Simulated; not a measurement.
# Quasiparticle gap of SnS (Pnma), part 2 of 3

Aim: the quasiparticle gap of SnS (Pnma), starting from PBE.

PBE, then G0W0 on it, plane waves, PAW. Known limits of the many-body steps: finite bands, screening cutoff and k mesh; no spin-orbit coupling in G0W0.

So far. Step 2 (The PBE band structure): Over mesh and path the gap is 0.772 eV, from k = (0.000, 0.000, 0.450) to k = (0.000, 0.333, 0.000). The least direct gap found is 0.933 eV, at k = (0.000, 0.300, 0.000). On the 2×6×6 mesh alone the same run gives 0.841 eV, so that mesh misses an edge of PBE: 0.841 − 0.772 = +0.069 eV.

## (3) The quasiparticle correction

G0W0 replaces the xc potential by a self-energy built once from the orbitals of the start. Levels are corrected in the window of bands that the input names, at points of the mesh.

This step: G0W0 on PBE, plane waves, PAW.

Contents of input.yaml:

```yaml
crystal:
  lattice:
    - [11.2, 0.0, 0.0]
    - [0.0, 3.987, 0.0]
    - [0.0, 0.0, 4.334]
  atoms:
    - { symbol: Sn, position: [0.1194, 0.25, 0.1198] }
    - { symbol: Sn, position: [0.3806, 0.75, 0.6198] }
    - { symbol: Sn, position: [0.6194, 0.25, 0.3802] }
    - { symbol: Sn, position: [0.8806, 0.75, 0.8802] }
    - { symbol: S, position: [0.8508, 0.25, 0.4793] }
    - { symbol: S, position: [0.6492, 0.75, 0.9793] }
    - { symbol: S, position: [0.3508, 0.25, 0.0207] }
    - { symbol: S, position: [0.1492, 0.75, 0.5207] }
kpoints:
  mp_grid: { grid: [2, 4, 4] }
hamiltonian:
  xc: pbe
scf:
  occupations: { method: fixed }
gw:
  n_empty_bands: 1061
  ecut_chi: 180.0
  qp_bands: [v2, c2]
  qp_kpoints: band_edges
  screening: { model: contour_deformation }
```

On the command line:

```bash
> dft run input.yaml --threads 2 --pin off --max-ram 92160MiB --backend cuda --events-out ev --progress --plain --runs-dir out --devices 1 --max-vram 13GiB  # rebuilt from the run's record
```

Numbers of over 12 decimals in the logs are rounded to 6 here.

The log of the run:

```text
GPUs: using 1 of 1 available (devices: 1).
[...]
GPU FFT provider: cuFFT
GPU libraries: cuBLAS 13.8.2, cuFFT 12.4.0, cuSOLVER 12.3.4
Crystal: 8 atoms, lattice volume = 193.532 Å³
Basis set: ecut = 420 eV, 3783 PW (Γ)
Bands: 48, of which v1, the nominal top of the filled ones, is band 40 counted from 1 (39 counted from 0)
Symmetry: 8 space group operations
[...]
k-points: 18 of 32
[...]
GPU buffer pool allocated for 60750 grid points (all kernels)
[...]
SCF iter   1: F=—  HF=-27708.697787 eV  |F-HF|=—  |Δ(HF+E_count)|=         —  Δρ=1.55e-3  dr2=6.80e-3  ethr=1.77e-3  ⟨swp⟩=4.7  Hψ=2938  notcnv=0  defer=99
[...]
SCF iter   6: F=-27708.694846 eV  HF=-27708.694846 eV  |F-HF|=3.04e-9  |Δ(HF+E_count)|=   1.77e-7  Δρ=3.09e-6  dr2=1.56e-8  ethr=1.25e-10  ⟨swp⟩=10.6  Hψ=3367  notcnv=0
SCF 1 converged in 6 iterations: F = -27708.694846 eV  dr2 = 1.56e-8
[...]
NSCF: frozen V_eff on 18 k-points
the band table was solved once the SCF had ended and its energy, with any forces and stress, was formed, with the checks that follow a solve (3277 applications of the Hamiltonian). They found nothing against the state; the energy, forces and stress were not computed again (output.eigenvalues in the input reference)
[...]
G₀W₀ screening: q 1/18
[... further progress lines ...]
SCF converged after 6 iterations
Free energy (F): -27708.694846 eV
[...]
Internal energy: -27708.694846 eV  (E = F + TS)
E sigma→0 (E₀):  -27708.694846 eV
Fermi energy:    8.232163 eV
[...]
--- Band table (eV; the first three rows and the last of 18) ---
  k-point 0: bands = [... 36 lower, 6.3685, 7.0867, 7.4820, 7.7446, 9.2216, 11.2101, 11.2567, 11.3265, ... 4 higher]
  k-point 1: bands = [... 36 lower, 6.9298, 7.1258, 7.7107, 8.0019, 9.6840, 9.7823, 10.7687, 10.8885, ... 4 higher]
  k-point 2: bands = [... 36 lower, 7.3062, 7.3062, 8.1938, 8.1938, 9.7886, 9.7886, 10.2701, 10.2701, ... 4 higher]
  k-point 17: bands = [... 36 lower, 6.6208, 6.6208, 6.6208, 6.6208, 10.9260, 10.9260, 10.9260, 10.9260, ... 4 higher]
--- G₀W₀: contour deformation, 7 samples at zero and on the imaginary axis and 1 off it, 32 q-points, 1061 empty bands' worth ---
  eigenvalues of the whole cell's RPA ε∞ on this k-mesh (on a slab, of 1 + 4πα/V) = 12.5079, 13.1364, 17.3643; static W/v taken at q = 0 is 0.072190
  bands read: the sum over 1101 bands ends inside a degenerate multiplet in 14 slots, whose members it reads at an even weight; the widest, k=15: bands 1101 to 1104 (counted from 1) at 1/4 each
  gw.qp_kpoints: band_edges: 10 of 18 stored k-points solved, in 1 pass; an edge of the gap read off the rows below is read off those points alone
    valence top: of the k-points left out ik 13 came nearest to being solved in a further pass, in band 40 (counted from 1, as in the quasiparticle table): it holds the edge there only if its correction is more favourable than any solved in that band by at least 0.553 eV; those differ by 0.119 eV
    conduction bottom: of the k-points left out ik 5 came nearest to being solved in a further pass, in band 41 (counted from 1, as in the quasiparticle table): it holds the edge there only if its correction is more favourable than any solved in that band by at least 0.686 eV; those differ by 0.055 eV
    ik  band        ε_KS         Σx   Σc(E_QP)       V_xc       Z   E_QP_lin       E_QP  E_QP is
     0    39      7.4820   -16.8428     1.5319   -14.7604  0.7338     6.9245     6.9315  root
     0    40      7.7446   -16.7957     1.2150   -15.0590  0.7384     7.2174     7.2229  root
     0    41      9.2216    -8.2328    -3.5916   -11.7273  0.7771     9.1246     9.1244  root
     0    42     11.2101    -6.8479    -4.2379   -11.0023  0.7636    11.1267    11.1265  root
     1    39      7.7107   -16.3673     0.9832   -14.8733  0.7428     7.1947     7.1998  root
     1    40      8.0019   -16.5083     0.6941   -15.3126  0.7472     7.4961     7.5004  root
     1    41      9.6840    -8.4111    -3.7779   -12.1286  0.7725     9.6236     9.6236  root
     1    42      9.7823    -8.7101    -3.6967   -12.3099  0.7728     9.6855     9.6853  root
     2    39      8.1938   -15.5820     0.1255   -14.9979  0.7571     7.7321     7.7352  root
     2    40      8.1938   -15.5820     0.1255   -14.9979  0.7571     7.7321     7.7352  root
     2    41      9.7886    -9.1846    -3.6188   -12.7018  0.7703     9.6871     9.6870  root
     2    42      9.7886    -9.1846    -3.6188   -12.7018  0.7703     9.6871     9.6870  root
     3    39      7.4974   -15.9076     1.0011   -14.3510  0.7437     6.9351     6.9419  root
     3    40      8.0349   -16.3869     0.4983   -15.3693  0.7523     7.5113     7.5156  root
     3    41      9.4510    -8.4701    -3.5525   -11.9069  0.7728     9.3354     9.3352  root
     3    42      9.7129    -8.1631    -3.8160   -11.9076  0.7743     9.6415     9.6414  root
     4    39      7.4033   -15.7993     0.9548   -14.2826  0.7458     6.8347     6.8413  root
     4    40      7.6588   -16.2160     0.9303   -14.7400  0.7464     7.1074     7.1132  root
     4    41      9.5633    -9.0491    -3.7150   -12.6937  0.7728     9.4931     9.4930  root
     4    42     10.1649    -8.2038    -3.8727   -12.0207  0.7680    10.1092    10.1091  root
     6    39      7.3469   -16.1488     1.0579   -14.5129  0.7460     6.7620     6.7690  root
     6    40      7.3469   -16.1488     1.0579   -14.5129  0.7460     6.7620     6.7690  root
     6    41      9.5514    -8.1889    -3.6399   -11.7260  0.7729     9.4488     9.4486  root
     6    42      9.5514    -8.1889    -3.6399   -11.7260  0.7729     9.4488     9.4486  root
     7    39      7.3509   -16.4340     1.2382   -14.6292  0.7404     6.7774     6.7843  root
     7    40      7.3509   -16.4340     1.2382   -14.6292  0.7404     6.7774     6.7843  root
     7    41      9.7138    -8.8822    -3.6398   -12.4426  0.7698     9.6344     9.6343  root
     7    42      9.7138    -8.8822    -3.6398   -12.4426  0.7698     9.6344     9.6343  root
    11    39      8.2322   -16.1011     0.1930   -15.4310  0.7560     7.7517     7.7551  root
    11    40      8.2322   -16.1011     0.1930   -15.4310  0.7560     7.7517     7.7551  root
    11    41      9.7455    -8.9270    -3.6072   -12.4477  0.7702     9.6591     9.6590  root
    11    42      9.7455    -8.9270    -3.6072   -12.4477  0.7702     9.6591     9.6590  root
    12    39      7.7527   -16.3180     0.8934   -14.8966  0.7452     7.2195     7.2248  root
    12    40      7.7527   -16.3180     0.8934   -14.8966  0.7452     7.2195     7.2248  root
    12    41     10.0790    -8.7970    -3.7200   -12.4266  0.7650     9.9887     9.9885  root
    12    42     10.0790    -8.7970    -3.7200   -12.4266  0.7650     9.9887     9.9885  root
    15    39      7.1934   -15.4274     0.9602   -13.9044  0.7469     6.6239     6.6307  root
    15    40      7.1934   -15.4274     0.9602   -13.9044  0.7469     6.6239     6.6307  root
    15    41      9.9287    -9.4222    -3.6990   -13.0351  0.7658     9.8427     9.8426  root
    15    42      9.9287    -9.4222    -3.6990   -13.0351  0.7658     9.8427     9.8426  root
```

The job ended after 55 s (1 × NVIDIA H100 80GB HBM3 (shared by 6 runs) with 2 threads of AMD EPYC 7R13 (Zen 3), shared host; peak memory 5.4 GiB; 78 s of CPU time).

This step gave:

```
bands summed                                    : 1101
RPA ε∞ on this mesh (eigenvalues)               : 12.51, 13.14, 17.36
plane waves in the screening matrix             : 1065
q-points in the mesh                            : 32
G0W0 gap over the corrected points              : 1.369 eV
k of the valence top                            : -0.5, 0, -0.5
k of the conduction bottom                      : 0, 0, 0
starting gap on the mesh                        : 0.9894 eV
Z at the valence top                            : 0.7560
Z at the conduction bottom                      : 0.7771
least direct G0W0 gap over the corrected points : 1.820 eV
```

Over 10 of 18 irreducible mesh points the G0W0 gap is 1.369 eV, from k = (-0.500, 0.000, -0.500) to k = Γ. The PBE gap of this run on the mesh is 0.989 eV. The two states that bound the G0W0 gap lie that far apart at the start, so the correction of the gap is 1.369 − 0.989 = +0.380 eV. The start of this run differs from the step before in mesh (2×6×6 and 2×4×4).

Labels follow the order of the start: v1 is the top filled band, c1 the lowest empty one; levels that stay degenerate share a row, the window can cut a multiplet, doubted levels are not marked in this list, bands outside the window were not corrected, and the list may be a part of the corrected levels. The levels before and after the correction (eV, zero at the valence-band top of each column):

```
           conduction bottom  valence top
Kohn-Sham               0.99         0.00
     G0W0               1.37         0.00
```

```
                         level  occupation  energy (eV)
Kohn-Sham                 Γ v2           2       -0.750
Kohn-Sham                 Γ v1           2       -0.488
Kohn-Sham                 Γ c1           0        0.989
Kohn-Sham                 Γ c2           0        2.978
Kohn-Sham  (-0.5 0 -0.5) v2-v1           2        0.000
Kohn-Sham  (-0.5 0 -0.5) c1-c2           0        1.513
     G0W0                 Γ v2           2       -0.824
     G0W0                 Γ v1           2       -0.532
     G0W0                 Γ c1           0        1.369
     G0W0                 Γ c2           0        3.371
     G0W0  (-0.5 0 -0.5) v2-v1           2        0.000
     G0W0  (-0.5 0 -0.5) c1-c2           0        1.904
```

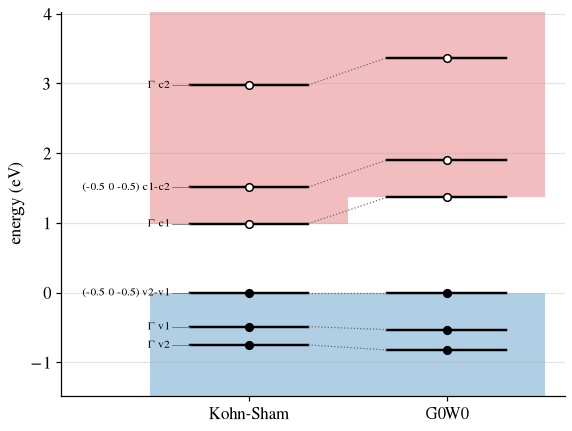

Levels before and after the correction. Shaded: valence and conduction bands. Filled marks are occupied levels, open marks empty ones.

The parts of the quasiparticle energy for the two states that bound the G0W0 gap, in eV on the run's own scale (QP = start + Σx + Σc − Vxc, with Σc at the quasiparticle energy):

```
             edge                        k  band  start       Σx      Σc      Vxc      Z     QP
      valence top  (-0.500, 0.000, -0.500)    39  8.232  −16.101   0.193  −15.431  0.756  7.755
conduction bottom                        Γ    41  9.222   −8.233  −3.592  −11.727  0.777  9.124
```

## (4) Spin-orbit coupling

This run has two-component orbitals with spin-orbit coupling.

This step: DFT, PBE with spin-orbit coupling, plane waves, PAW.

input.yaml, the sections that differ from step 3:

```yaml
kpoints:
  mp_grid: { grid: [2, 6, 6] }
  band_path:
    path:
      - [0.0, 0.0, 0.0]
      - [0.5, 0.0, 0.0]
      - [0.5, 0.5, 0.0]
      - [0.0, 0.5, 0.0]
      - [0.0, 0.0, 0.5]
      - [0.5, 0.0, 0.5]
      - [0.5, 0.5, 0.5]
      - [0.0, 0.5, 0.5]
      - [0.0, 0.0, 0.45]
      - [0.0, 0.3333333333, 0.0]
      - [0.0, 0.3, 0.0]
    npoints: 1
scf:
  occupations: { method: fermi_dirac, width: 0.02 }
  n_extra_bands: 12
magnetization:
  noncollinear: true
  spin_orbit: true
output:
  eigenvalues: true
# crystal, hamiltonian: as in step 3
# gw: removed
```

The log of the run:

```text
[...]
GPUs: using 1 of 1 available (devices: 1).
[...]
non-collinear run that drives no moment, with spin-orbit: no starting moment large enough to seed its density (crystal.atoms[].spin), no starting occupations that ask for one, no magnetisation constraint and no magnetic field, so the semilocal B_xc is pinned to zero
[...]
GPU FFT provider: cuFFT
GPU libraries: cuBLAS 13.8.2, cuFFT 12.4.0, cuSOLVER 12.3.4
Crystal: 8 atoms, lattice volume = 193.532 Å³
Basis set: ecut = 420 eV, 3783 PW (Γ)
Bands: 92, of which v1, the nominal top of the filled ones, is band 80 counted from 1 (79 counted from 0)
Symmetry: 8 space group operations + 8 with time reversal
[...]
k-points: 32 of 72
Projection manifold: j_resolved (fully-relativistic pseudo-atomic orbitals)
[...]
GPU buffer pool allocated for 60750 grid points (all kernels)
[...]
SCF iter   1: F=—  HF=-27717.483650 eV  |F-HF|=—  |Δ(HF+E_count)|=         —  Δρ=2.42e-2  dr2=1.31e0  dr2_m=0.00e0 (ungated)  ethr=3.10e-3  |M|=0.00e0 ∫|m|=0.00e0 μB  |m|>n=0.0e0 m-floor=0.0e0 τ_xc=0.0e0  β_m=0.30  ⟨swp⟩=7.0  Hψ=7077  notcnv=0
[...]
spin=Noncollinear: Resta preconditioning applied to the charge; magnetization (m_x, m_y, m_z) channels mix plain (no charge-response kernel on spin).
SCF iter   2: F=—  HF=-27717.289387 eV  |F-HF|=—  |Δ(HF+E_count)|=   1.94e-1  Δρ=1.68e-2  dr2=5.79e-1  dr2_m=0.00e0 (ungated)  ethr=1.64e-3  |M|=0.00e0 ∫|m|=0.00e0 μB  |m|>n=0.0e0 m-floor=0.0e0 τ_xc=0.0e0  β_m=0.59  ⟨swp⟩=1.6  Hψ=1769  notcnv=0  defer=122
[...]
SCF iter   8: F=-27717.209510 eV  HF=-27717.209510 eV  |F-HF|=1.70e-8  |Δ(HF+E_count)|=   2.45e-7  Δρ=4.02e-6  dr2=2.38e-8  dr2_m=0.00e0 (ungated)  ethr=1.25e-10  |M|=0.00e0 ∫|m|=0.00e0 μB  |m|>n=0.0e0 m-floor=0.0e0 τ_xc=0.0e0  ⟨swp⟩=9.8  Hψ=5289  notcnv=0
SCF 1 converged in 8 iterations: F = -27717.209510 eV  dr2 = 2.38e-8
[...]
SCF converged after 8 iterations
Magnetization: |M| = 0.0000 μB,  M = (+0.0000, +0.0000, +0.0000) μB
Absolute magnetization: 0.0000 μB (∫|m|)
  site 0: m = (+0.0000, +0.0000, +0.0000) μB, |m| = 0.0000 μB  (R = 1.08 Å)
  site 1: m = (+0.0000, +0.0000, +0.0000) μB, |m| = 0.0000 μB  (R = 1.08 Å)
  site 2: m = (+0.0000, +0.0000, +0.0000) μB, |m| = 0.0000 μB  (R = 1.08 Å)
  site 3: m = (+0.0000, +0.0000, +0.0000) μB, |m| = 0.0000 μB  (R = 1.08 Å)
  site 4: m = (+0.0000, +0.0000, +0.0000) μB, |m| = 0.0000 μB  (R = 1.08 Å)
  site 5: m = (+0.0000, +0.0000, +0.0000) μB, |m| = 0.0000 μB  (R = 1.08 Å)
  site 6: m = (+0.0000, +0.0000, +0.0000) μB, |m| = 0.0000 μB  (R = 1.08 Å)
  site 7: m = (+0.0000, +0.0000, +0.0000) μB, |m| = 0.0000 μB  (R = 1.08 Å)
Free energy (F): -27717.209510 eV
[...]
Internal energy: -27717.209510 eV  (E = F + TS)
E sigma→0 (E₀):  -27717.209510 eV
Fermi energy:    8.645443 eV
[...]
--- Band table (eV; the first three rows and the last of 32) ---
  k-point 0: bands = [... 76 lower, 7.4821, 7.4821, 7.7455, 7.7455, 9.1963, 9.1963, 11.1938, 11.1938, ... 8 higher]
  k-point 1: bands = [... 76 lower, 7.5988, 7.5988, 7.7511, 7.7511, 9.3628, 9.3628, 10.3663, 10.3663, ... 8 higher]
  k-point 2: bands = [... 76 lower, 7.7506, 7.7506, 8.1726, 8.1726, 9.4250, 9.4250, 9.9949, 9.9949, ... 8 higher]
  k-point 31: bands = [... 76 lower, 6.6365, 6.6365, 6.6365, 6.6365, 10.8615, 10.8615, 10.8615, 10.8615, ... 8 higher]
```

It took 13 s on 1 × NVIDIA H100 80GB HBM3 (shared by 6 runs) with 2 threads; peak memory 1.1 GiB; 18 s of CPU time.

This step gave:

```
gap                  : 0.7539 eV
valence top at       : k = (0.000, 0.000, 0.450)
conduction bottom at : k = (0.000, 0.333, 0.000)
least direct gap     : 0.9088 eV
```

Over mesh and listed points the gap is 0.754 eV, from k = (0.000, 0.000, 0.450) to k = (0.000, 0.333, 0.000). The least direct gap found is 0.909 eV, at k = (0.000, 0.300, 0.000). On the 2×6×6 mesh alone the same run gives 0.823 eV, so that mesh misses an edge of PBE+SOC: 0.823 − 0.754 = +0.069 eV. PBE+SOC against PBE: 0.754 − 0.772 = −0.018 eV, with the same mesh, set of files (read in its fully relativistic form for the spin-orbit run) and cutoff, and both edges at the same k points. The spin-orbit run sees mesh and listed points alone, so its gap is an upper bound: the coupling can move an edge off these points, and the change over the zone, its sign included where it is small, is not known.

[end of part 2 of 3]

[Paths, hosts, dates, memory and timing lines, banners, echoed tables and standing remarks are left out of the program output.]

[Logs are printed without paths, hosts, clocks, repeated set-up lines and the standing remarks that a program may print on its own settings, such as how far it seeks lower states.]

[Runs of the session that timed out or met a known fault of the program may be left out.]

[Cells called generated may have been cut or substituted from an entry of the Crystallography Open Database or the Materials Project.]

[Hosts, paths, dates, database ids (printed as entryN), source tags and the programs' standing remarks are cut or masked in the printed files.]

[Where an RPA ε∞ is given, it is that of the G0W0 mesh and is not shown converged in it. Names of k-points follow the symmetry that the program found, which can be lower than the space group named. Band edges on a path are those of the sampled points; other points can move an edge, and change direct to indirect where valleys lie close.]

[Hybrid gaps are those of their k-mesh and are not shown converged in it.]
